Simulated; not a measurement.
# Si2Ni (Fm-3m): modes against biaxial strain in the (001) plane

Aim: how do the optical modes of Si2Ni (Fm-3m) shift and split under this strain?

Calculated with an electronic-structure code; DFT PBEsol, scalar-relativistic, plane waves, PAW; PAW set soft_1.

**1. Starting point**

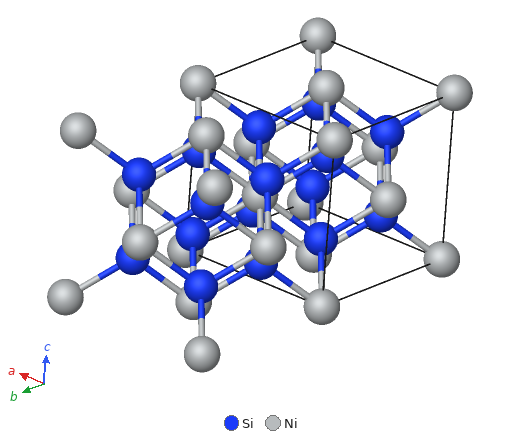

Start, viewed from a free direction; silicon blue, nickel light grey. 1×2×1 cells are drawn. This picture shows the conventional cell, with its axes. Some periodic images of atoms are drawn too.

As a file:

```cif
data_structure
_symmetry_space_group_name_H-M 'Fm-3m'
_symmetry_Int_Tables_number 225
_cell_length_a 5.4060
_cell_length_b 5.4060
_cell_length_c 5.4060
_cell_angle_alpha 90.000
_cell_angle_beta 90.000
_cell_angle_gamma 90.000
_cell_volume 157.99
loop_
_atom_site_label
_atom_site_type_symbol
_atom_site_symmetry_multiplicity
_atom_site_Wyckoff_symbol
_atom_site_fract_x
_atom_site_fract_y
_atom_site_fract_z
_atom_site_occupancy
Si1 Si 8 c 0.25000 0.75000 0.75000 1
Ni1 Ni 4 a 0.00000 0.00000 0.00000 1
```

**2. Relaxation**

Harmonic phonons are second derivatives at a point where the forces vanish, and they are wanted at zero stress, so atoms and cell are relaxed first.

input.yaml

```yaml
crystal:
  lattice:
    - [0.0, 2.703, 2.703]
    - [2.703, 0.0, 2.703]
    - [2.703, 2.703, 0.0]
  atoms:
    - { symbol: Si, position: [0.25, 0.25, 0.25] }
    - { symbol: Si, position: [0.75, 0.75, 0.75] }
    - { symbol: Ni, position: [0.0, 0.0, 0.0] }
kpoints:
  mp_grid: { grid: [14, 14, 14] }
hamiltonian:
  xc: pbesol
  pseudopotentials: { kind: paw, paw: { folder: soft_1 }, xc_functional: pbe }
scf:
  occupations: { method: gaussian, width: 0.1 }
output:
  forces: true
  stress: true
  eigenvalues: true
relax:
  adjacent_minimum: "off"
  f_tol: 0.005
  max_steps: 80
  cell: { stress_tol: 0.05 }
```

On the command line:

```bash
> dft run input.yaml --threads 4 --pin off --max-ram 10240MiB --backend cpu --events-out ev --progress --plain --runs-dir out
```

Numbers of over 12 decimals in the logs are rounded to 6 here.

The log of the run:

```text
Engine: dft, x86_64-unknown-linux-gnu
Pseudopotentials: kind: paw
Pseudopotential: Si, paw, valence charge 4, recommended cutoff 420 eV (normal), soft_1/Si.paw
Pseudopotential: Ni, paw, valence charge 18, recommended cutoff 420 eV (normal), soft_1/Ni.paw
Functional definition: PBEsol
  exchange = pbesol_x
  correlation = pbesol_c
Crystal: 3 atoms, lattice volume = 39.497 Å³
Basis set: ecut = 420 eV, 749 PW (Γ), exchange–correlation on 54×54×54 points (8 copies of the dense FFT grid, shifted against one another)
Bands: 17, of which v1, the nominal top of the filled ones, is band 13 counted from 1 (12 counted from 0)
Symmetry: 48 space group operations
Space group: Fm-3m (ITA 225), of the structure as read, at distance tolerance 3.4e-5 Å
k-points: 104 of 2744
Non-local potential: Si, projectors of the file, l = 0: 2, l = 1: 2, l = 2: 1
Non-local potential: Ni, projectors of the file, l = 0: 3, l = 1: 2, l = 2: 3, l = 3: 1
PAW form: soft (Blöchl's): semilocal exchange-correlation on the pseudo side does not see the compensation charge
PAW frozen core: Si, regenerated for the run's functional, and the local potential with it (the file was generated under x = pbe(κ = 0.804, μ = 0.219515), c = pbe(β = 0.066725))
PAW frozen core: Ni, regenerated for the run's functional, and the local potential with it (the file was generated under x = pbe(κ = 0.804, μ = 0.219515), c = pbe(β = 0.066725))
PAW one-centre angular grid: Si, 110 points (default); XC on 64 Gauss nodes
PAW one-centre angular grid: Ni, 590 points (default); XC on 64 Gauss nodes
Initial density: superposition of atomic densities (chi_scale 0.1, normalization cell, long waves kept (reshape's long-wave potential 0.00 eV rms))
Initial wavefunctions: pseudopotential atomic-orbital guess
Functional: x = pbesol(κ = 0.804, μ = 0.123457), c = pbesol(β = 0.046)
SCF iter   1: F=—  HF=-7050.199426 eV  |F-HF|=—  |Δ(HF+E_count)|=         —  Δρ=8.58e-2  dr2=3.85e0  ethr=3.10e-3  ⟨swp⟩=5.5  Hψ=9162  notcnv=0
preconditioner: auto → Kerker (q_TF=auto, 2.545 Å⁻¹)  [metal: Δε(μ)=0.016 eV  Ē_g=8.842 eV  σ=0.100 eV  W_gap=0.09  n_scr=14 (ndim 8)  ℏωp=25.1 eV  f_vac=0.000  D(μ)=0.64/eV (n_scr^D=0)]
SCF iter   2: F=—  HF=-7049.673632 eV  |F-HF|=—  |Δ(HF+E_count)|=   5.26e-1  Δρ=3.86e-2  dr2=1.06e0  ethr=3.10e-3  ⟨swp⟩=2.5  Hψ=3295  notcnv=0  defer=10
SCF iter   3: F=—  HF=-7049.364266 eV  |F-HF|=—  |Δ(HF+E_count)|=   3.09e-1  Δρ=2.32e-2  dr2=2.34e-1  ethr=3.10e-3  ⟨swp⟩=2.8  Hψ=3387  notcnv=0  defer=10
SCF iter   4: F=—  HF=-7049.327852 eV  |F-HF|=—  |Δ(HF+E_count)|=   3.64e-2  Δρ=1.00e-2  dr2=2.95e-2  ethr=8.99e-4  ⟨swp⟩=2.1  Hψ=2966  notcnv=0  defer=10
SCF iter   5: F=—  HF=-7049.327297 eV  |F-HF|=—  |Δ(HF+E_count)|=   5.56e-4  Δρ=4.93e-3  dr2=8.58e-3  ethr=1.14e-4  ⟨swp⟩=2.3  Hψ=2402  notcnv=0  defer=9
SCF iter   6: F=—  HF=-7049.326824 eV  |F-HF|=—  |Δ(HF+E_count)|=   4.73e-4  Δρ=2.41e-3  dr2=2.20e-3  ethr=3.30e-5  ⟨swp⟩=1.0  Hψ=1759  notcnv=0  defer=9
SCF iter   7: F=—  HF=-7049.326610 eV  |F-HF|=—  |Δ(HF+E_count)|=   2.13e-4  Δρ=3.92e-4  dr2=6.35e-5  ethr=8.47e-6  ⟨swp⟩=1.1  Hψ=1784  notcnv=0  defer=9
SCF iter   8: F=—  HF=-7049.326607 eV  |F-HF|=—  |Δ(HF+E_count)|=   3.76e-6  Δρ=3.05e-5  dr2=4.43e-7  ethr=2.44e-7  ⟨swp⟩=2.4  Hψ=2549  notcnv=0  defer=9
SCF iter   9: F=-7049.326607 eV  HF=-7049.326607 eV  |F-HF|=1.52e-8  |Δ(HF+E_count)|=   6.85e-8  Δρ=7.88e-6  dr2=2.24e-8  ethr=3.85e-10  ⟨swp⟩=6.2  Hψ=8427  notcnv=0
SCF 1 converged in 9 iterations: F = -7049.326607 eV  dr2 = 2.24e-8
  greatest PAW one-centre occupation: 1.000 electrons in one spin orbital (limit 2), on the Ni atom at site 2 (counted from 0), in its partial waves of l = 1
relax step   1: F+E_penalty+E_count = -7049.32660673 eV  Δ(F+E_penalty+E_count) = +0.000e0 eV  max|allowed force component| = 2.776e-17 eV/Å  Δτ_max = 0.0000 Å  P = -1.280 GPa  Ω = 39.497 Å³  (9 SCF iters, dr2 threshold 1.00e-7 eV, accepted)
Crystal: 3 atoms, lattice volume = 39.320 Å³
Initial density: handed on by an earlier stage of this run
Initial wavefunctions: those handed on with the density
iter 1 solved again at ethr=8.20e-7 eV; its pass at ethr=3.10e-3 eV (dr2=2.13e-4 eV) is discarded
SCF iter   1: F=—  HF=-7049.327713 eV  |F-HF|=—  |Δ(HF+E_count)|=         —  Δρ=8.90e-4  dr2=1.91e-4  ethr=8.20e-7  ⟨swp⟩=2.1  Hψ=9513  notcnv=0
preconditioner: auto → Kerker (q_TF=auto, 2.547 Å⁻¹)  [metal: Δε(μ)=0.069 eV  Ē_g=8.274 eV  σ=0.100 eV  W_gap=0.35  n_scr=14 (ndim 8)  ℏωp=25.1 eV  f_vac=0.000  D(μ)=0.91/eV (n_scr^D=8)]
SCF iter   2: F=—  HF=-7049.327682 eV  |F-HF|=—  |Δ(HF+E_count)|=   3.10e-5  Δρ=2.43e-4  dr2=2.23e-5  ethr=7.34e-7  ⟨swp⟩=1.2  Hψ=1882  notcnv=0
SCF iter   3: F=—  HF=-7049.327678 eV  |F-HF|=—  |Δ(HF+E_count)|=   4.25e-6  Δρ=1.04e-4  dr2=6.40e-6  ethr=8.58e-8  ⟨swp⟩=1.2  Hψ=1902  notcnv=0
SCF iter   4: F=—  HF=-7049.327677 eV  |F-HF|=—  |Δ(HF+E_count)|=   9.19e-7  Δρ=6.45e-5  dr2=1.77e-6  ethr=2.46e-8  ⟨swp⟩=2.3  Hψ=2784  notcnv=0
iter 5 did not close the SCF: its close was put off for the readings that it lacked (scf_convergence_deferred on its scf_iter line)
SCF iter   5: F=-7049.327677 eV  HF=-7049.327677 eV  |F-HF|=4.55e-9  |Δ(HF+E_count)|=   4.01e-8  Δρ=1.81e-5  dr2=9.10e-8  ethr=6.82e-9  ⟨swp⟩=2.3  Hψ=2548  notcnv=0
SCF iter   6: F=-7049.327677 eV  HF=-7049.327677 eV  |F-HF|=7.97e-10  |Δ(HF+E_count)|=   1.50e-8  Δρ=3.22e-6  dr2=4.75e-9  ethr=3.50e-10  ⟨swp⟩=3.0  Hψ=5832  notcnv=0
SCF 2 converged in 6 iterations: F = -7049.327677 eV  dr2 = 4.75e-9
relax step   2: F+E_penalty+E_count = -7049.32767664 eV  Δ(F+E_penalty+E_count) = -1.070e-3 eV  max|allowed force component| = 9.059e-17 eV/Å  Δτ_max = 0.0000 Å  P = -0.584 GPa  Ω = 39.320 Å³  energy of the carried Pulay correction = +3.606e-5 eV  (6 SCF iters, dr2 threshold 3.00e-7 eV, accepted)
Crystal: 3 atoms, lattice volume = 39.172 Å³
iter 1 solved again at ethr=5.94e-7 eV; its pass at ethr=3.10e-3 eV (dr2=1.54e-4 eV) is discarded
SCF iter   1: F=—  HF=-7049.328001 eV  |F-HF|=—  |Δ(HF+E_count)|=         —  Δρ=7.58e-4  dr2=1.38e-4  ethr=5.94e-7  ⟨swp⟩=2.1  Hψ=9406  notcnv=0
preconditioner: auto → Kerker (q_TF=auto, 2.548 Å⁻¹)  [metal: Δε(μ)=0.059 eV  Ē_g=8.301 eV  σ=0.100 eV  W_gap=0.30  n_scr=14 (ndim 8)  ℏωp=25.2 eV  f_vac=0.000  D(μ)=0.91/eV (n_scr^D=8)]
SCF iter   2: F=—  HF=-7049.327977 eV  |F-HF|=—  |Δ(HF+E_count)|=   2.44e-5  Δρ=2.05e-4  dr2=1.58e-5  ethr=5.32e-7  ⟨swp⟩=1.2  Hψ=1876  notcnv=0
SCF iter   3: F=—  HF=-7049.327974 eV  |F-HF|=—  |Δ(HF+E_count)|=   2.89e-6  Δρ=8.80e-5  dr2=4.53e-6  ethr=6.09e-8  ⟨swp⟩=1.2  Hψ=1929  notcnv=0
SCF iter   4: F=—  HF=-7049.327973 eV  |F-HF|=—  |Δ(HF+E_count)|=   6.01e-7  Δρ=5.41e-5  dr2=1.26e-6  ethr=1.74e-8  ⟨swp⟩=2.3  Hψ=2790  notcnv=0
iter 5 did not close the SCF: its close was put off for the readings that it lacked (scf_convergence_deferred on its scf_iter line)
SCF iter   5: F=-7049.327973 eV  HF=-7049.327973 eV  |F-HF|=2.09e-9  |Δ(HF+E_count)|=   2.62e-8  Δρ=1.52e-5  dr2=6.30e-8  ethr=4.83e-9  ⟨swp⟩=2.3  Hψ=2573  notcnv=0
SCF iter   6: F=-7049.327973 eV  HF=-7049.327973 eV  |F-HF|=4.74e-10  |Δ(HF+E_count)|=   1.08e-8  Δρ=2.60e-6  dr2=3.21e-9  ethr=2.42e-10  ⟨swp⟩=2.4  Hψ=5371  notcnv=0
SCF 3 converged in 6 iterations: F = -7049.327973 eV  dr2 = 3.21e-9
relax step   3: F+E_penalty+E_count = -7049.32797342 eV  Δ(F+E_penalty+E_count) = -2.968e-4 eV  max|allowed force component| = 1.141e-16 eV/Å  Δτ_max = 0.0000 Å  P = +0.009 GPa  Ω = 39.172 Å³  energy of the carried Pulay correction = +6.624e-5 eV  (6 SCF iters, dr2 threshold 3.00e-7 eV, accepted)
Initial wavefunctions: pseudopotential atomic-orbital guess (no wavefunctions were taken with the density)
iter 1 solved again at ethr=5.64e-7 eV; its pass at ethr=3.10e-3 eV (dr2=1.47e-4 eV) is discarded
SCF iter   1: F=—  HF=-7049.327901 eV  |F-HF|=—  |Δ(HF+E_count)|=         —  Δρ=6.70e-6  dr2=4.62e-9  ethr=5.64e-7  ⟨swp⟩=2.9  Hψ=13879  notcnv=0
eigensolver tolerance schedule: the retry pair's looser diagonalisation over-reported the residual by 31693.86 of it (diagonalisation noise at an unbounded share of the residual, at the tolerance the schedule requests for it); recorded, not acted on — ethr = c·dr2/N_el stays at c = 1.0e-1
preconditioner: auto → Kerker (q_TF=auto, 2.548 Å⁻¹)  [metal: Δε(μ)=0.062 eV  Ē_g=8.302 eV  σ=0.100 eV  W_gap=0.32  n_scr=14 (ndim 8)  ℏωp=25.2 eV  f_vac=0.000  D(μ)=0.90/eV (n_scr^D=8)]
SCF iter   2: F=—  HF=-7049.327908 eV  |F-HF|=—  |Δ(HF+E_count)|=   7.36e-6  Δρ=4.68e-6  dr2=5.45e-9  ethr=1.78e-11  ⟨swp⟩=3.1  Hψ=4135  notcnv=0
SCF iter   3: F=—  HF=-7049.327908 eV  |F-HF|=—  |Δ(HF+E_count)|=   1.15e-9  Δρ=1.73e-6  dr2=1.02e-9  ethr=1.78e-11  ⟨swp⟩=1.0  Hψ=1768  notcnv=0
SCF iter   4: F=—  HF=-7049.327908 eV  |F-HF|=—  |Δ(HF+E_count)|=  3.48e-10  Δρ=6.02e-7  dr2=1.54e-10  ethr=3.91e-12  ⟨swp⟩=2.4  Hψ=2632  notcnv=0
iter 5 did not close the SCF: its close was put off for the readings that it lacked (scf_convergence_deferred on its scf_iter line)
SCF iter   5: F=-7049.327908 eV  HF=-7049.327908 eV  |F-HF|=1.18e-11  |Δ(HF+E_count)|=  2.64e-11  Δρ=1.67e-7  dr2=1.40e-11  ethr=1.00e-12  ⟨swp⟩=1.0  Hψ=1770  notcnv=0
SCF iter   6: F=-7049.327908 eV  HF=-7049.327908 eV  |F-HF|=1.82e-12  |Δ(HF+E_count)|=  1.82e-12  Δρ=8.44e-8  dr2=3.02e-12  ethr=1.00e-12  ⟨swp⟩=4.1  Hψ=7668  notcnv=0
SCF 4 converged in 6 iterations: F = -7049.327908 eV  dr2 = 3.02e-12
relax step   4: F+E_penalty+E_count = -7049.32790828 eV  Δ(F+E_penalty+E_count) = +6.514e-5 eV  max|allowed force component| = 5.860e-17 eV/Å  Δτ_max = 0.0000 Å  P = +0.009 GPa  Ω = 39.172 Å³  stress off target by 8.79e-3 GPa  SCF on the basis re-selected at this cell (its energy is not comparable with the rows above)  (6 SCF iters)
basis re-selected at this cell: Δ(F+E_penalty+E_count) = +6.514e-5 eV, ΔP = +0.000 GPa vs the last step (what re-selecting the basis moved, of the pressure what is left beyond the Pulay correction that the steps carried, after the strain that the cell walked since its last selection, with what the two solves' SCF thresholds leave and, on support functions, any second-order correction that the steps lacked; it is no m [...]
SCF converged after 6 iterations
Free energy (F): -7049.327908 eV
Harris-Foulkes:  -7049.327908 eV  (|F-HF|=1.82e-12)
Internal energy: -7049.323387 eV  (E = F + TS)
E sigma→0 (E₀):  -7049.325648 eV
Entropy (-TS):   -0.004521 eV (-1.507 meV/atom)
Fermi energy:    13.308491 eV
--- Per-component energies (eV) ---
  E_band       = -344.493053
  E_kinetic    = 430.028285
  E_local      = -4195.976023  (includes V_loc(G=0)·N_el)
  E_nonlocal   = -75.331333
  E_hartree    = 2169.342179
  E_xc         = -228.537636
  E_vxc        = -247.083201  (∫ρ·V_xc dr)
  E_paw        = -2614.284414  (= ΣΔE_a)
  E_vpaw       = -594.815933  (= ΣTr[D̂ρ^β])
  E_aug_tail   = 0.000930  (compensation charges beyond the density's cutoff)
  E_ewald      = -2534.825787
  E_core_change = 0.260411  (= ΣΔE_core)
  E_smearing   = -0.004521  (= −TS)
  E_closure    = -0.000000  (closes the sum)
  Σ components = -7049.327908   (vs F -7049.327908, Δ=0.00e0)
--- Forces (eV/Å), atoms counted from 1 ---
  atom   1  Si    -0.00000000    -0.00000000    -0.00000000
  atom   2  Si     0.00000000     0.00000000    -0.00000000
  atom   3  Ni     0.00000000    -0.00000000     0.00000000
  max |Σ_I F_I| component: 3.01e-17 eV/Å
--- Stress (GPa, compression-positive) ---
        0.008794      -0.000000      -0.000000
       -0.000000       0.008794      -0.000000
       -0.000000      -0.000000       0.008794
  P = ⅓ Tr σ = 0.0088 GPa (0.088 kbar)
--- Band table (eV; the first three rows and the last of 104) ---
  k-point 0: bands = [... 9 lower, 9.6981, 13.0308, 14.9962, 14.9962, 14.9962, 15.4652, 15.4652, 15.4652]
  k-point 1: bands = [... 9 lower, 9.6831, 12.9246, 14.0970, 14.5477, 14.5477, 15.9287, 15.9287, 16.5444]
  k-point 2: bands = [... 9 lower, 9.6473, 12.1500, 13.9095, 13.9630, 13.9630, 16.2572, 16.2572, 17.3195]
  k-point 103: bands = [... 9 lower, 9.5218, 9.5989, 10.0393, 10.7780, 14.8311, 16.2453, 17.2375, 19.1423]
--- Relaxed structure (3 steps of the walk, 3 accepted, 1 SCFs on fresh bases) ---
  F+E_penalty+E_count = -7049.32790828 eV   max|allowed force component| = 5.860e-17 eV/Å   (the final SCF, on the basis selected at the relaxed cell)
  cell:  # Å, volume = 39.1721 Å³
    - [0, 2.695560, 2.695560]
    - [2.695560, 0, 2.695560]
    - [2.695560, 2.695560, 0]
  atoms:
    - { symbol: Si, position: [0.25, 0.25, 0.25] }
    - { symbol: Si, position: [0.75, 0.75, 0.75] }
    - { symbol: Ni, position: [0, 0, 0] }
```

Elapsed: 40 s, on 4 threads of Intel Xeon at 2.50GHz (Skylake/Cascade Lake), shared host; peak memory 0.41 GiB.

This run has no spin polarisation, although Ni can carry a moment.

Relaxation path:

```tsv
step	energy less that of the first step (eV)	largest force component (eV/Å)	pressure (GPa)	volume (Å³)
1	0.0000	0.0000	-1.28	39.50
2	-0.0011	0.0000	-0.58	39.32
3	-0.0014	0.0000	0.01	39.17
4*	-0.0013	0.0000	0.01	39.17
```

Relaxation steps marked * repeat the geometry before them on a plane-wave basis chosen anew for their cell, so energy and pressure can jump there.

Forces are held to the 48 operations that the run works with; a distortion that breaks them can't arise in this run.

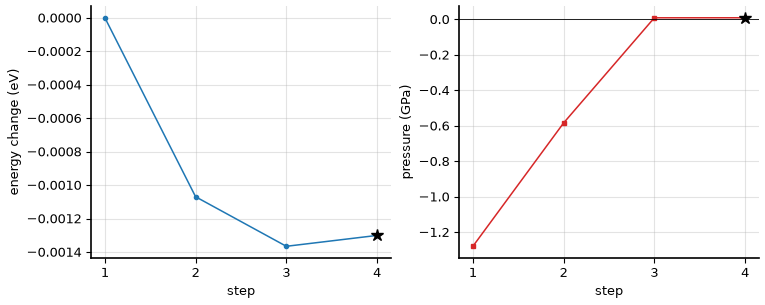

Energy and pressure along the relaxation. Stars mark steps on a basis chosen anew.

```tsv
conventional cell, symmetrised	before	after	change
a (Å)	5.406	5.391	-0.3 %
b (Å)	5.406	5.391	-0.3 %
c (Å)	5.406	5.391	-0.3 %
volume (Å³/atom)	13.17	13.06	-0.8 %
```

The relaxed structure:

```cif
data_structure
_symmetry_space_group_name_H-M 'P 1'
_symmetry_Int_Tables_number 1
_cell_length_a 3.8121
_cell_length_b 3.8121
_cell_length_c 3.8121
_cell_angle_alpha 60.000
_cell_angle_beta 60.000
_cell_angle_gamma 60.000
_cell_volume 39.17
loop_
_atom_site_label
_atom_site_type_symbol
_atom_site_fract_x
_atom_site_fract_y
_atom_site_fract_z
_atom_site_occupancy
Si1 Si 0.25000 0.25000 0.25000 1
Si2 Si 0.75000 0.75000 0.75000 1
Ni3 Ni 0.00000 0.00000 0.00000 1
```

This step gave:

* pressure: 0.008794 GPa
* volume per atom: 13.06 Å³
* gap on the k-mesh: 0 eV

In this step the volume went from 13.17 to 13.06 Å³/atom.

**3. Tight relaxation**

Phonons need small forces and stress, so the relaxation is finished with tight tolerances on 16×16×16 k points.

input.yaml, the sections that differ from step 2:

```yaml
crystal:
  lattice:
    - [0.0, 2.6955601789, 2.6955601789]
    - [2.6955601789, 0.0, 2.6955601789]
    - [2.6955601789, 2.6955601789, 0.0]
  atoms:
    - { symbol: Si, position: [0.25, 0.25, 0.25] }
    - { symbol: Si, position: [0.75, 0.75, 0.75] }
    - { symbol: Ni, position: [0.0, 0.0, 0.0] }
kpoints:
  mp_grid: { grid: [16, 16, 16] }
scf:
  occupations: { method: methfessel_paxton, width: 0.2 }
relax:
  adjacent_minimum: "off"
  f_tol: 0.001
  max_steps: 60
  cell: { stress_tol: 0.01 }
# hamiltonian, output: as in step 2
```

The log of the run:

```text
[...]
Crystal: 3 atoms, lattice volume = 39.172 Å³
Basis set: ecut = 420 eV, 749 PW (Γ), exchange–correlation on 54×54×54 points (8 copies of the dense FFT grid, shifted against one another)
Bands: 17, of which v1, the nominal top of the filled ones, is band 13 counted from 1 (12 counted from 0)
Symmetry: 48 space group operations
[...]
k-points: 145 of 4096
[...]
k-point 144: bands = [... 9 lower, 9.4745, 9.6002, 10.0423, 10.8040, 15.5183, 15.5183, 17.8402, 18.4974]
--- Relaxed structure (3 steps of the walk, 3 accepted, 1 SCFs on fresh bases) ---
[...]
cell:  # Å, volume = 39.1387 Å³
    - [0, 2.694794, 2.694794]
    - [2.694794, 0, 2.694794]
    - [2.694794, 2.694794, 0]
  atoms:
    - { symbol: Si, position: [0.250000, 0.250000, 0.250000] }
    - { symbol: Si, position: [0.75, 0.75, 0.75] }
    - { symbol: Ni, position: [0, 0, 0] }
[key lines of the parts left out:]
SCF converged after 6 iterations
Free energy (F): -7049.325919 eV
Fermi energy:    13.274194 eV
P = ⅓ Tr σ = -0.0003 GPa (-0.003 kbar)
```

The job ended after 50 s (4 threads; peak memory 0.44 GiB; 51 s of CPU time).

Little changed from the start: no atom moved by 0.005 Å and no cell edge by 0.1 %.

This step gave:

```
pressure        : -3.19e-4 GPa
volume per atom : 13.05 Å³
```

The forces vanish by symmetry and the pressure is 0.000 GPa, within the tolerances set. The cell now holds 13.05 Å³/atom.

[end of part 1 of 2]

[Logs are printed without paths, hosts, clocks, repeated set-up lines and the standing remarks that a program may print on its own settings, such as how far it seeks lower states.]

[Hosts, paths, dates, database ids (printed as entryN), source tags and the programs' standing remarks are cut or masked in the printed files.]
